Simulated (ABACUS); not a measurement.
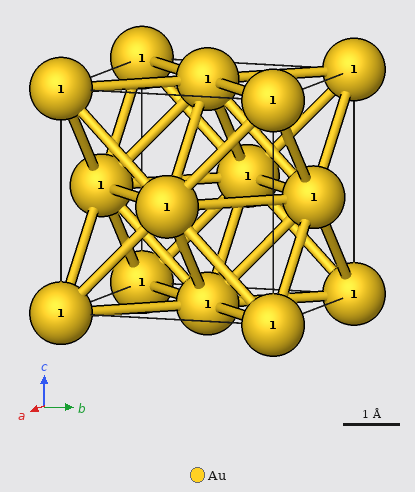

*The structure as given in the input (ball-and-stick view of the cell 4 times as large as that of the calculation, set on its symmetry axes, seen slightly off an axis; atoms are numbered from 1 in the order of the input).*

Near neighbours in the crystal (not all of them lie inside the picture): Au has 12 Au at 2.88 Å.

Band-structure run, with input and output: Au

System: Au (Fm-3m, 1 atom in the cell).
Method: Kohn-Sham DFT of a periodic cell, PBE, PseudoDojo NC SR 0.5 PBE standard, no spin polarisation (ABACUS 3.10.1).

The structure derives from an entry of the Crystallography Open Database. It belongs to a series of runs on one base structure; here: bands on the converged density.

Input
```
INPUT_PARAMETERS
suffix              Au
calculation         nscf
basis_type          pw
pseudo_dir          ./
symmetry            -1
dft_functional      pbe
ecutwfc             76.0
pseudo_rcut         10
nspin               1
nbands              20
ks_solver           dav
smearing_method     fd
smearing_sigma      0.00367493
scf_thr             1e-08
scf_nmax            100
mixing_type         broyden
mixing_beta         0.7
init_chg            file
pw_diag_thr         1e-07
out_band            1
kpar                4
```

File STRU
```
ATOMIC_SPECIES
Au 196.9666 Au.upf

LATTICE_CONSTANT
1.8897261246

LATTICE_VECTORS
0.0000000000 2.0350000000 2.0350000000
2.0350000000 0.0000000000 2.0350000000
2.0350000000 2.0350000000 0.0000000000

ATOMIC_POSITIONS
Direct

Au
0.0
1
0.0000000000 0.0000000000 0.0000000000 1 1 1
```

File KPT
```
K_POINTS
12
Line
0.00000000 0.00000000 0.00000000 10 // G
0.50000000 0.00000000 0.50000000 10 // X
0.50000000 0.25000000 0.75000000 10 // W
0.37500000 0.37500000 0.75000000 10 // K
0.00000000 0.00000000 0.00000000 10 // G
0.50000000 0.50000000 0.50000000 10 // L
0.62500000 0.25000000 0.62500000 10 // U
0.50000000 0.25000000 0.75000000 10 // W
0.50000000 0.50000000 0.50000000 10 // L
0.37500000 0.37500000 0.75000000 1 // K
0.62500000 0.25000000 0.62500000 10 // U
0.50000000 0.00000000 0.50000000 1 // X
```

Run on 4 threads of Intel Xeon (Granite Rapids), 16 GiB of memory available, shared host.

Run as:
```bash
OMP_NUM_THREADS=1 mpirun -np 4 abacus > log
```

The program's output
```
ABACUS v3.10.1

               Atomic-orbital Based Ab-initio Computation at UStc

 ------------------------------------------------------------------------------------

 READING GENERAL INFORMATION
                           global_out_dir = OUT.Au/
                           global_in_card = INPUT
                               pseudo_dir = ./
                              orbital_dir =
                                    DSIZE = 4
                                    GSIZE = 1

 READING UNITCELL INFORMATION
                                    ntype = 1
                  lattice constant (Bohr) = 1.88973
              lattice constant (Angstrom) = 1

 READING ATOM TYPE 1
                               atom label = Au
                      L=0, number of zeta = 1
                      L=1, number of zeta = 1
                      L=2, number of zeta = 1
             number of atom for this type = 1

                        TOTAL ATOM NUMBER = 1
DIRECT COORDINATES
    atom                   x                   y                   z     mag                  vx                  vy                  vz
taud_Au1            0.0000000000        0.0000000000        0.0000000000  0.0000        0.0000000000        0.0000000000        0.0000000000

                          Volume (Bohr^3) = 113.742
                             Volume (A^3) = 16.8548

 Lattice vectors: (Cartesian coordinate: in unit of a_0)
                   +0              +2.035              +2.035
               +2.035                  +0              +2.035
               +2.035              +2.035                  +0
 Reciprocal vectors: (Cartesian coordinate: in unit of 2 pi/a_0)
              -0.2457             +0.2457             +0.2457
              +0.2457             -0.2457             +0.2457
              +0.2457             +0.2457             -0.2457
 The esolver type has been set to : ksdft_pw

                PAO radial cut off (Bohr) = 10

 Read in pseudopotential file is Au.upf
                     pseudopotential type = NC
          exchange-correlation functional = PBE
                 nonlocal core correction = 1
                        valence electrons = 19
                                     lmax = 3
                           number of zeta = 4
                     number of projectors = 7
                           L of projector = 0
                           L of projector = 0
                           L of projector = 1
                           L of projector = 1
                           L of projector = 2
                           L of projector = 2
                           L of projector = 3
     initial pseudo atomic orbital number = 10

 SETUP THE ELECTRONS NUMBER
            electron number of element Au = 19
      total electron number of element Au = 19
            AUTOSET number of electrons:  = 19
                           occupied bands = 10
                                   NBANDS = 20
                                   NLOCAL = 9

%%%%%%%%%%%%%%%%%%%%%%%%%%%%%%%%%%%%%%%%%%%%%%%%%%%%%%%%%%%%%%%%%%%%%%%%%%%%%%%%%%%%%%%%%%%%%%%%%%%%%%%%%%
 Warning: the number of valence electrons in pseudopotential > 11 for Au: [Xe] 4f14 5d10 6s1
 Pseudopotentials with additional electrons can yield (more) accurate outcomes, but may be less efficient.
 If you're confident that your chosen pseudopotential is appropriate, you can safely ignore this warning.
%%%%%%%%%%%%%%%%%%%%%%%%%%%%%%%%%%%%%%%%%%%%%%%%%%%%%%%%%%%%%%%%%%%%%%%%%%%%%%%%%%%%%%%%%%%%%%%%%%%%%%%%%%

 SETUP THE PLANE WAVE BASIS
 energy cutoff for charge/potential (unit:Ry) = 304
            fft grid for charge/potential = [ 32, 32, 32 ]
                        fft grid division = [ 1, 1, 1 ]
        big fft grid for charge/potential = [ 32, 32, 32 ]
                                     nbxx = 32768
                                     nrxx = 32768

 SETUP PLANE WAVES FOR CHARGE/POTENTIAL
                    number of plane waves = 10081
                         number of sticks = 613

 PARALLEL PW FOR CHARGE/POTENTIAL
     PROC   COLUMNS(POT)             PW
        1            613          10081
 --------------- sum -------------------
        1            613          10081
                            number of |g| = 153
                                  max |g| = 27.2866
                                  min |g| = 0

----------- Double Check Mixing Parameters Begin ------------
mixing_type: broyden
mixing_beta: 0.7
mixing_gg0: 1
mixing_gg0_min: 0.1
mixing_ndim: 8
----------- Double Check Mixing Parameters End ------------

 SETUP K-POINTS
                                    nspin = 1
                                   nkstot = 102
K-POINTS DIRECT COORDINATES
 KPOINTS    DIRECT_X    DIRECT_Y    DIRECT_Z  WEIGHT
       1  0.00000000  0.00000000  0.00000000  1.0000
       2  0.05000000  0.00000000  0.05000000  1.0000
       3  0.10000000  0.00000000  0.10000000  1.0000
       4  0.15000000  0.00000000  0.15000000  1.0000
       5  0.20000000  0.00000000  0.20000000  1.0000
       6  0.25000000  0.00000000  0.25000000  1.0000
       7  0.30000000  0.00000000  0.30000000  1.0000
       8  0.35000000  0.00000000  0.35000000  1.0000
       9  0.40000000  0.00000000  0.40000000  1.0000
      10  0.45000000  0.00000000  0.45000000  1.0000
      11  0.50000000  0.00000000  0.50000000  1.0000
      12  0.50000000  0.02500000  0.52500000  1.0000
      13  0.50000000  0.05000000  0.55000000  1.0000
      14  0.50000000  0.07500000  0.57500000  1.0000
      15  0.50000000  0.10000000  0.60000000  1.0000
      16  0.50000000  0.12500000  0.62500000  1.0000
      17  0.50000000  0.15000000  0.65000000  1.0000
      18  0.50000000  0.17500000  0.67500000  1.0000
      19  0.50000000  0.20000000  0.70000000  1.0000
      20  0.50000000  0.22500000  0.72500000  1.0000
      21  0.50000000  0.25000000  0.75000000  1.0000
      22  0.48750000  0.26250000  0.75000000  1.0000
      23  0.47500000  0.27500000  0.75000000  1.0000
      24  0.46250000  0.28750000  0.75000000  1.0000
      25  0.45000000  0.30000000  0.75000000  1.0000
      26  0.43750000  0.31250000  0.75000000  1.0000
      27  0.42500000  0.32500000  0.75000000  1.0000
      28  0.41250000  0.33750000  0.75000000  1.0000
      29  0.40000000  0.35000000  0.75000000  1.0000
      30  0.38750000  0.36250000  0.75000000  1.0000
[... 72 further k points ...]

           k-point number in this process = 26
       minimum distributed K point number = 25

[... K-POINTS CARTESIAN COORDINATES: 26 rows ...]

[... K-POINTS DIRECT COORDINATES: 26 rows ...]

 SETUP PLANE WAVES FOR WAVE FUNCTIONS
     energy cutoff for wavefunc (unit:Ry) = 76
              fft grid for wave functions = [ 32, 32, 32 ]
                    number of plane waves = 1687
                         number of sticks = 187

 PARALLEL PW FOR WAVE FUNCTIONS
     PROC   COLUMNS(POT)             PW
        1            187           1687
 --------------- sum -------------------
        1            187           1687

 SETUP NONLOCAL PSEUDOPOTENTIALS IN PLANE WAVE BASIS
 Au non-local projectors:
 projector 1 L=0
 projector 2 L=0
 projector 3 L=1
 projector 4 L=1
 projector 5 L=2
 projector 6 L=2
 projector 7 L=3
      TOTAL NUMBER OF NONLOCAL PROJECTORS = 25

 Init Non-Local PseudoPotential table :
 Init Non-Local-Pseudopotential done.

                                     npwx = 1295

 Make real space PAO into reciprocal space.
       max mesh points in Pseudopotential = 1001
     dq(describe PAO in reciprocal space) = 0.01
                                    max q = 1050

 number of pseudo atomic orbitals for Au is 4
WARNING: norm of atomic wavefunction # 4 of atomic type Au is 0.999951, renormalized

 -------------------------------------------
 NONSELF-CONSISTENT
 -------------------------------------------
                                 init_chg = file
 try to read charge from file
 Read in the charge density: OUT.Au//Au-CHARGE-DENSITY.restart

 PW ALGORITHM --------------- ION=   1  ELEC=   1--------------------------------
 k(1/102) Iter steps (avg)=12 threshold=1e-07
 k(2/102) Iter steps (avg)=11 threshold=1e-07
 k(3/102) Iter steps (avg)=12 threshold=1e-07
 k(4/102) Iter steps (avg)=21 threshold=1e-07
 k(5/102) Iter steps (avg)=14 threshold=1e-07
 k(6/102) Iter steps (avg)=15 threshold=1e-07
 k(7/102) Iter steps (avg)=16 threshold=1e-07
 k(8/102) Iter steps (avg)=15 threshold=1e-07
 k(9/102) Iter steps (avg)=15 threshold=1e-07
 k(10/102) Iter steps (avg)=17 threshold=1e-07
 k(11/102) Iter steps (avg)=22 threshold=1e-07
 k(12/102) Iter steps (avg)=18 threshold=1e-07
 k(13/102) Iter steps (avg)=16 threshold=1e-07
 k(14/102) Iter steps (avg)=17 threshold=1e-07
 k(15/102) Iter steps (avg)=16 threshold=1e-07
 k(16/102) Iter steps (avg)=15 threshold=1e-07
 k(17/102) Iter steps (avg)=16 threshold=1e-07
 k(18/102) Iter steps (avg)=17 threshold=1e-07
 k(19/102) Iter steps (avg)=14 threshold=1e-07
 k(20/102) Iter steps (avg)=14 threshold=1e-07
 k(21/102) Iter steps (avg)=13 threshold=1e-07
 k(22/102) Iter steps (avg)=15 threshold=1e-07
 k(23/102) Iter steps (avg)=13 threshold=1e-07
 k(24/102) Iter steps (avg)=15 threshold=1e-07
 k(25/102) Iter steps (avg)=16 threshold=1e-07
 k(26/102) Iter steps (avg)=21 threshold=1e-07
[... levels at 26 k points of this process ...]

 Density error is 0.00000000000
                          Error Threshold = 1.00000000000e-07
----------------------------------------------------------
     Energy           Rydberg                 eV
----------------------------------------------------------
 E_KohnSham     -296.2652082786      -4030.8949517453
 E_KS(sigma->0) -296.2651182544      -4030.8937269043
 E_Harris       -296.2652082786      -4030.8949517453
 E_band         -14.6664331732       -199.5470604920
 E_one_elec     -80.6166874296       -1096.8463029273
 E_Hartree      51.7059394411        703.4953968421
 E_xc           -52.1553039645       -709.6093148390
 E_Ewald        -215.1989762774      -2927.9322811390
 E_entropy(-TS) -0.0001800482        -0.0024496821
 E_descf        0.0000000000         0.0000000000
 E_exx          0.0000000000         0.0000000000
 E_Fermi        1.6894004478         22.9854722938
----------------------------------------------------------

 charge density convergence is achieved
 final etot is -4030.8949517 eV
 EFERMI = 22.985472294 eV

 STATE ENERGY(eV) AND OCCUPATIONS    NSPIN == 1
 1/26 kpoint (Cartesian) = 0.0000 0.0000 0.0000 (1243 pws)
       1       -84.6391      0.0196078
       2       -35.8910      0.0196078
       3       -35.8910      0.0196078
       4       -35.8910      0.0196078
       5        11.0157      0.0196078
       6        16.2602      0.0196078
       7        16.2602      0.0196078
       8        16.2602      0.0196078
       9        17.8084      0.0196078
      10        17.8084      0.0196078
      11        35.4717        0.00000
      12        39.5258        0.00000
      13        39.5258        0.00000
      14        39.5258        0.00000
      15        44.4958        0.00000
      16        49.0291        0.00000
      17        49.0291        0.00000
      18        49.0291        0.00000
      19        50.8362        0.00000
      20        50.8362        0.00000

 2/26 kpoint (Cartesian) = 0.0000 0.024570 0.0000 (1251 pws)
       1       -84.6387      0.0196078
       2       -35.8965      0.0196078
       3       -35.8932      0.0196078
       4       -35.8932      0.0196078
       5        11.1340      0.0196078
       6        16.1979      0.0196078
       7        16.3137      0.0196078
       8        16.3137      0.0196078
       9        17.7416      0.0196078
      10        17.8349      0.0196078
      11        35.6176        0.00000
      12        39.1138        0.00000
      13        39.4675        0.00000
      14        39.4675        0.00000
      15        45.2678        0.00000
      16        47.8562        0.00000
      17        47.8562        0.00000
      18        49.1119        0.00000
      19        49.6575        0.00000
      20        52.1495        0.00000

 3/26 kpoint (Cartesian) = 0.0000 0.049140 0.0000 (1287 pws)
       1       -84.6375      0.0196078
       2       -35.9123      0.0196078
       3       -35.8994      0.0196078
       4       -35.8994      0.0196078
       5        11.4825      0.0196078
       6        16.0210      0.0196078
       7        16.4727      0.0196078
       8        16.4727      0.0196078
       9        17.5544      0.0196078
      10        17.9123      0.0196078
      11        36.0377        0.00000
      12        38.3501        0.00000
      13        39.1975        0.00000
      14        39.1975        0.00000
      15        46.4794        0.00000
      16        46.4794        0.00000
      17        46.6583        0.00000
      18        47.5829        0.00000
      19        49.3643        0.00000
      20        54.0216        0.00000

 4/26 kpoint (Cartesian) = 0.0000 0.073710 0.0000 (1295 pws)
       1       -84.6357      0.0196078
       2       -35.9368      0.0196078
       3       -35.9092      0.0196078
       4       -35.9092      0.0196078
       5        12.0382      0.0196078
       6        15.7569      0.0196078
       7        16.7328      0.0196078
       8        16.7328      0.0196078
       9        17.2897      0.0196078
      10        18.0349      0.0196078
      11        36.6817        0.00000
      12        37.7015        0.00000
      13        38.5022        0.00000
      14        38.5022        0.00000
      15        44.0796        0.00000
      16        45.7682        0.00000
      17        45.7682        0.00000
      18        49.6411        0.00000
      19        49.7990        0.00000
      20        54.8487        0.00000

 5/26 kpoint (Cartesian) = 0.0000 0.098280 0.0000 (1295 pws)
       1       -84.6333      0.0196078
       2       -35.9675      0.0196078
       3       -35.9215      0.0196078
       4       -35.9215      0.0196078
       5        12.7448      0.0196078
       6        15.4416      0.0196078
       7        17.0338      0.0196078
       8        17.0851      0.0196078
       9        17.0851      0.0196078
      10        18.1926      0.0196078
      11        37.2909        0.00000
      12        37.3272        0.00000
      13        37.3272        0.00000
      14        37.4753        0.00000
      15        41.1076        0.00000
      16        45.8861        0.00000
      17        45.8861        0.00000
      18        50.4358        0.00000
      19        52.3109        0.00000
      20        53.3248        0.00000

 6/26 kpoint (Cartesian) = 0.0000 0.12285 0.0000 (1283 pws)
       1       -84.6308      0.0196078
       2       -36.0011      0.0196078
       3       -35.9351      0.0196078
       4       -35.9351      0.0196078
       5        13.4665      0.0196078
       6        15.1119      0.0196078
       7        16.9567      0.0196078
       8        17.5144      0.0196078
       9        17.5144      0.0196078
      10        18.3721      0.0196078
      11        35.8852        0.00000
      12        35.8852        0.00000
      13        36.9799        0.00000
      14        38.3299        0.00000
      15        38.3324        0.00000
      16        46.6767        0.00000
      17        46.6767        0.00000
      18        51.2977        0.00000
      19        51.8998        0.00000
      20        54.8108        0.00000

[... levels at 20 further k points ...]

 --------------------------------------------
 !FINAL_ETOT_IS -4030.894951745323 eV
 --------------------------------------------

 Output bands in file: OUT.Au/BANDS_1.dat
```

Standard output
```
ABACUS v3.10.1

               Atomic-orbital Based Ab-initio Computation at UStc

%%%%%%%%%%%%%%%%%%%%%%%%%%%%%%%%%%%%%%%%%%%%%%%%%%%%%%%%%%%%%%%%%%%%%%%%%%%%%%%%%%%%%%%%%%%%%%%%%%%%%%%%%
 Warning: the number of valence electrons in pseudopotential > 11 for Au: [Xe] 4f14 5d10 6s1
 Pseudopotentials with additional electrons can yield (more) accurate outcomes, but may be less efficient.
 If you're confident that your chosen pseudopotential is appropriate, you can safely ignore this warning.
%%%%%%%%%%%%%%%%%%%%%%%%%%%%%%%%%%%%%%%%%%%%%%%%%%%%%%%%%%%%%%%%%%%%%%%%%%%%%%%%%%%%%%%%%%%%%%%%%%%%%%%%%

 UNIFORM GRID DIM        : 32 * 32 * 32
 UNIFORM GRID DIM(BIG)   : 32 * 32 * 32
 ---------------------------------------------------------
 ---------------------------------------------------------
 SPIN    KPOINTS         PROCESSORS  THREADS
 1       102             4           4
 ---------------------------------------------------------
 Use plane wave basis
 ---------------------------------------------------------
 ELEMENT NATOM       XC
 Au      1
 ---------------------------------------------------------
 Initial plane wave basis and FFT box
 ---------------------------------------------------------
 -------------------------------------------
 NONSELF-CONSISTENT :
 -------------------------------------------
 START CHARGE      : file
 ITER       ETOT/eV          EDIFF/eV         DRHO     TIME/s
 DA1     -4.03089495e+03   0.00000000e+00   0.0000e+00   1.48
```

Key numbers

- outcome: converged
- space group (tolerance 0.01 Å): Fm-3m (225)
- electrons treated: 19
- Fermi energy of the self-consistent step: 20.995 eV
- wall time: 1.9 s (CPU time 7 s)
- peak memory: 0.36 GiB

Notes

Spin–orbit coupling is left out, which matters for Au.
